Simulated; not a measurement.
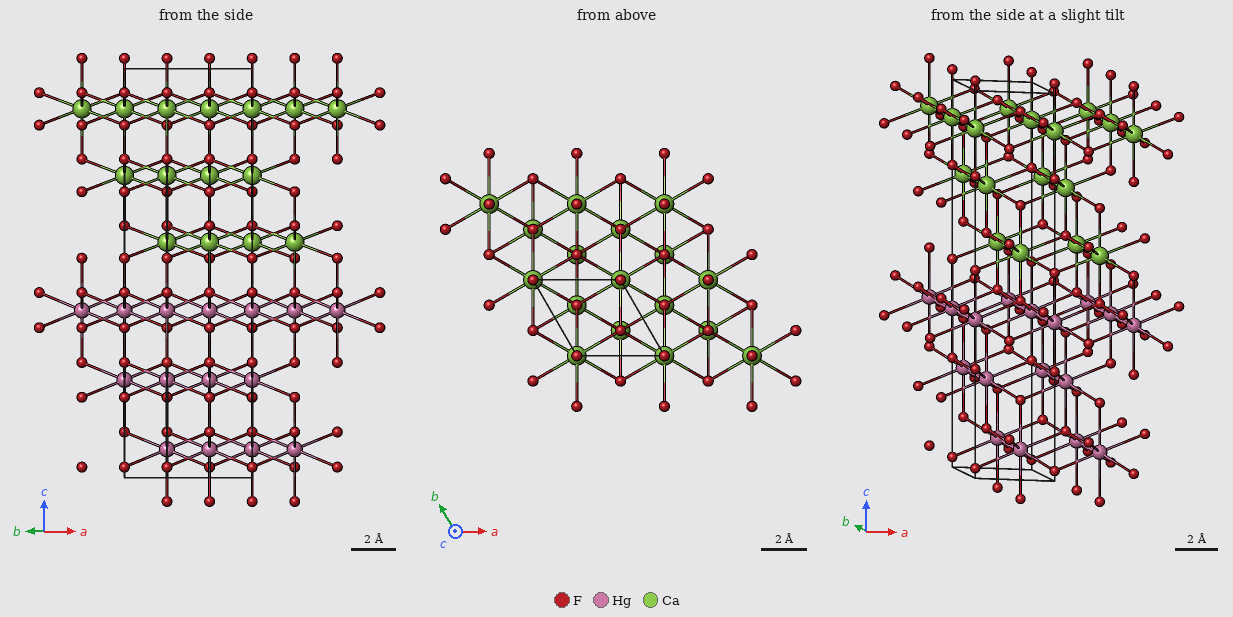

A ball-and-stick picture of a periodic stack of two materials, seen from the side, from above and from the side at a slight tilt; the box is the simulation cell in a reduced setting, and 2×2 cells are drawn in the plane (a layer on the cell's face shows at both ends).

> What are the two materials, and along which planes are they stacked?

HgF2 (1 1 1) (Fm-3m, 9 atoms) and CaF2 (1 1 1) (Fm-3m, 9 atoms).

> Give the in-plane cell and the period of the stack.

The in-plane vectors are 3.92 and 3.92 Å long, those of HgF2, to which CaF2 is strained; the stack repeats after 18.8 Å.

The atoms and the stacking vector were relaxed with DFT PBEsol, scalar-relativistic, plane waves, PAW, the in-plane cell held. The two parents, named as they started, are listed structures, not always the stable forms, and thin layers can change their stacking on relaxation.

The PBEsol cell relaxation behind this (18 atoms in its input) took 3.6 min of wall time on 2 threads (processor not recorded). Launch command: `dft run input.yaml --threads 2 --pin off --max-ram 6144MiB --backend cpu --events-out ev --progress --plain --runs-dir out`. The program was a development build.
